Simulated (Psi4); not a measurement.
**PH3 (phosphine): a chain of runs**

Wanted: a geometry optimisation (PBE0-D4/def2-TZVP), then vibrational wavenumbers of PH3 (phosphine). 

The results are computed with Psi4 1.11.

**Measured values to compare with.**

From NIST CCCBDB, for the gas: dipole moment 0.58 D.

The runs below are set against these values where they give the same quantity.

## Step 1: Starting point

PH3 has 4 atoms, charge 0, and is taken as a singlet. SMILES: `P`. The coordinates come from a PBE0-D4/def2-TZVP relaxation. The run starts from this shape.

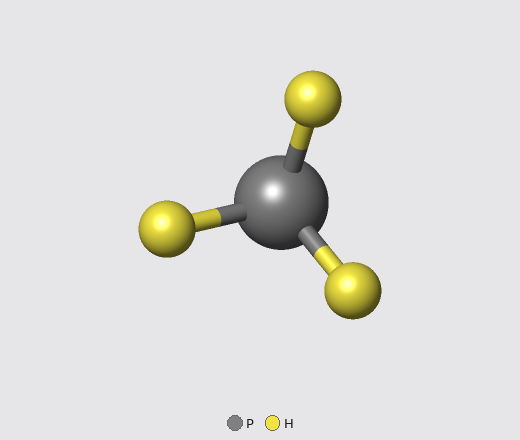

Viewed from a chosen angle; phosphorus grey, hydrogen yellow.

## Step 2: A geometry optimisation at PBE0-D4/def2-TZVP (density fitting) (run 1)

job.dat

```
memory 1600 mb

molecule {
  0 1
  P      0.346000    -0.326500    -0.332800
  H      0.630900    -0.034000     1.027000
  H     -1.005500    -0.663000    -0.057200
  H      0.028700     1.023500    -0.636900
}

set geom_maxiter 60

optimize('pbe0-d4/def2-TZVP')
```

Run with:

```console
$ psi4 -i job.dat -o job.out -n 1
```

job.out:

```text
[...]
  Running in c1 symmetry.
[...]
  Nuclear repulsion =   17.542621841641523
[...]
  Multiplicity = 1
[...]
  Nalpha       = 9
  Nbeta        = 9
[...]
    Number of basis functions: 55
[...]
   @DF-RKS iter   1:  -342.97011353339497   -2.34344e-01   6.82145e-03 ADIIS/DIIS
[...]
   @DF-RKS iter   8:  -343.01694933755380   -6.76437e-12   4.03259e-09 DIIS
[...]
    Orbital Energies [Eh]
    ---------------------
    Doubly Occupied:
       1A    -77.205257     2A     -6.604179     3A     -4.739522
       4A     -4.739522     5A     -4.735641     6A     -0.662632
       7A     -0.395955     8A     -0.395920     9A     -0.288859
[...]
  @DF-RKS Final Energy:  -343.01694933755380
   => Energetics <=
    Nuclear Repulsion Energy =             17.5426218416415232
    One-Electron Energy =                -508.6435998051875913
    Two-Electron Energy =                 166.3633783129303083
    DFT Exchange-Correlation Energy =     -18.2784727661430786
    Empirical Dispersion Energy =          -0.0008769207949663
    VV10 Nonlocal Energy =                  0.0000000000000000
    Total Energy =                       -343.0169493375537968
[...]
 Multipole Moments:
 ------------------------------------------------------------------------------------
     Multipole            Electronic (a.u.)      Nuclear  (a.u.)        Total (a.u.)
 ------------------------------------------------------------------------------------
 L = 1.  Multiply by 2.5417464519 to convert [e a0] to [Debye]
 Dipole X            :          1.0561708           -1.2197313           -0.1635605
 Dipole Y            :         -0.9966912            1.1510724            0.1543812
 Dipole Z            :         -1.0160953            1.1733711            0.1572759
 Magnitude           :                                                    0.2744472
[...]
  -Total Gradient:
     Atom            X                  Y                   Z
    ------   -----------------  -----------------  -----------------
       1       -0.000063954960     0.000070953353     0.000036185425
       2       -0.000002419495    -0.000015424402    -0.000026000439
       3        0.000038049223    -0.000010324752    -0.000007513483
       4        0.000027625189    -0.000044671472    -0.000006092058
[...]
    Final optimized geometry and variables:
    Molecular point group: c1
    Full point group: C1
    Geometry (in Angstrom), charge = 0, multiplicity = 1:
    P            0.041024776755    -0.038715484097    -0.039465485435
    H            0.325924776755     0.253784515903     1.320334514565
    H           -1.310475223245    -0.375215484097     0.236134514565
    H           -0.276275223245     1.311284515903    -0.343565485435
    Psi4 run time: 0:00:08.88
```

Standard output:

```text
Optimizer: Optimization complete!
```

Wall time 12 s (1 thread of Intel Xeon at 2.50GHz (Skylake/Cascade Lake), shared host); peak memory 0.37 GiB.

## Step 3: The harmonic vibrations at PBE0-D4/def2-TZVP (density fitting) (run 2)

h3p.dat

```
memory 1.6 GB

molecule molecule1 {
  0 1
  P      0.346000    -0.326500    -0.332800
  H      0.630900    -0.034000     1.027000
  H     -1.005500    -0.663000    -0.057200
  H      0.028700     1.023500    -0.636900
}

set globals {
  t 500.0
  rotational_symmetry_number 3
}

E, wfn = freq('pbe0-d4/def2-TZVP', return_wfn=True)
```

Run with:

```console
$ psi4 h3p.dat h3p.out -n 1
```

h3p.out, cut to the lines that bear on the results:

```text
[...]
  Running in c1 symmetry.
[...]
  Nuclear repulsion =   17.542621841641523
[...]
  Multiplicity = 1
[...]
  Nalpha       = 9
  Nbeta        = 9
[...]
    Number of basis functions: 55
[...]
   @DF-RKS iter   1:  -342.97011353324081   -2.34344e-01   6.82145e-03 DIIS/ADIIS
[...]
   @DF-RKS iter   9:  -343.01694625959840   -7.95808e-13   3.00982e-09 DIIS
[...]
    Orbital Energies [Eh]
    ---------------------
    Doubly Occupied:
       1A    -77.205315     2A     -6.604220     3A     -4.739564
       4A     -4.739563     5A     -4.735683     6A     -0.662574
       7A     -0.396062     8A     -0.395771     9A     -0.288842
[...]
  @DF-RKS Final Energy:  -343.01694625959840
   => Energetics <=
    Nuclear Repulsion Energy =             17.5394208916478362
    One-Electron Energy =                -508.6370847179075554
    Two-Electron Energy =                 166.3599065552900242
    DFT Exchange-Correlation Energy =     -18.2783120591124124
    Empirical Dispersion Energy =          -0.0008769295163218
    VV10 Nonlocal Energy =                  0.0000000000000000
    Total Energy =                       -343.0169462595983987
[...]
 Multipole Moments:
[...]
  -Total Gradient:
     Atom            X                  Y                   Z
    ------   -----------------  -----------------  -----------------
       1        0.000128708720     0.000067249179     0.000012128246
       2       -0.000060950269    -0.000111670448     0.000005255936
       3       -0.000076694536    -0.000060488100     0.000107394236
       4        0.000006774718     0.000107627810    -0.000123589394
[...]
  ==> Harmonic Vibrational Analysis <==
[...]
  Freq [cm^-1]                1004.3898           1132.5819           1136.3865
[...]
  IR activ [km/mol]            15.0967              9.4073              9.5526
[...]
  Freq [cm^-1]                2411.4080           2422.3806           2423.6368
[...]
  IR activ [km/mol]            26.3186             54.0050             54.4205
[...]
  Total E_0, Enthalpy at 0 [K]                                                         -342.99295845 [Eh]
[...]
  Total H, Enthalpy at  500.00 [K]                                                     -342.98591343 [Eh]
[...]
  Total G, Gibbs energy at  500.00 [K]                                                 -343.02996575 [Eh]
[...]
```

Run time: 1.9 min. Hardware: 1 thread of Intel Xeon at 2.50GHz (Skylake/Cascade Lake), shared host; peak memory 0.37 GiB.

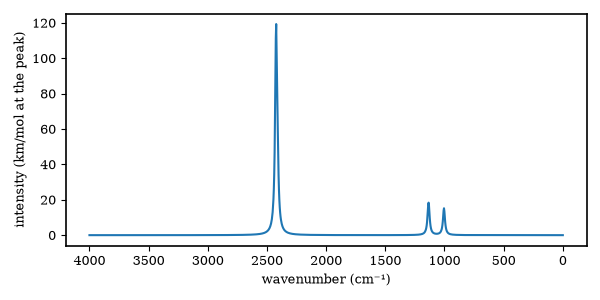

Harmonic infrared spectrum, unscaled, lines broadened by 10 cm⁻¹.

## Step 4: Outcome

| quantity | value |
| --- | --- |
| run 1, PBE0-D4/def2-TZVP: total energy at the end | -343.01695 Eh |
| run 1, PBE0-D4/def2-TZVP: dipole moment | 0.70 D |
| run 1, PBE0-D4/def2-TZVP: HOMO energy | -7.86 eV |
| run 1, PBE0-D4/def2-TZVP: LUMO energy | 0.78 eV |
| run 1, PBE0-D4/def2-TZVP: HOMO–LUMO gap | 8.64 eV |
| run 1, PBE0-D4/def2-TZVP: dispersion energy | -2.30 kJ/mol |
| run 2, PBE0-D4/def2-TZVP: lowest harmonic wavenumber | 1004 cm⁻¹ |
| run 2, PBE0-D4/def2-TZVP: highest harmonic wavenumber | 2424 cm⁻¹ |
| run 2, PBE0-D4/def2-TZVP: zero-point energy | 63.0 kJ/mol |
| run 2, PBE0-D4/def2-TZVP: ideal-gas entropy at 500 K (symmetry number 3 as used) | 55.3 cal/(mol K) |

**Reading.** All 6 modes (run 2, PBE0-D4/def2-TZVP) are real, so the shape is a minimum at this level. The measured dipole moment is 0.58 D (NIST CCCBDB); the computed value is 0.12 D (20 %) too high.
